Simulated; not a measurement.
# Which axis? Three views of CdCu₂SnTe₄

CdCu₂SnTe₄, tetragonal, space group I4̄2m (No. 121), a = 6.318 Å and c = 12.488 Å. This is the relaxed structure, by PBE.

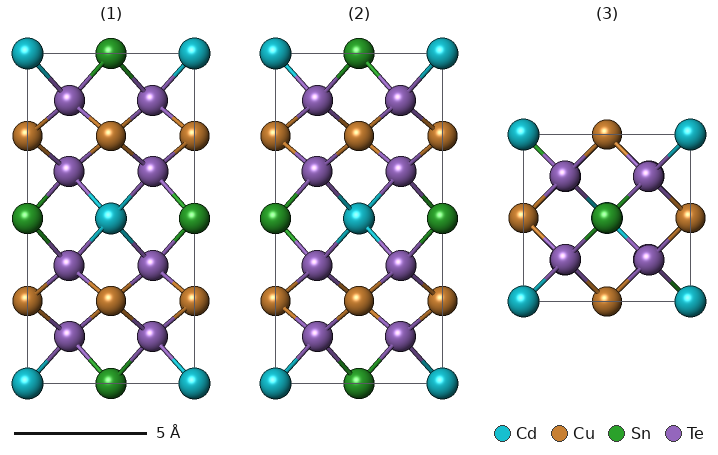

## Exercises

1. Which panel looks down c?

## Answers

1. Panel (3). Down c the outline of a tetragonal cell is a square, 6.32 Å on a side. The other two show rectangles of 6.32 by 12.49 Å.

Atoms that lie behind one another merge in such a view: the 31 balls drawn show at 23 places down a, 23 places down b and 16 places down c.

The structure is taken as given: this run doesn't tell whether it is the form that the compound takes at room conditions.

Cost of the run (cell relaxation, PBE, CdCu2SnTe4, 8 atoms, k-mesh 8×8×8, cutoff 420 eV): 3 min of wall time on 4 threads of Arm Neoverse V2, shared host.
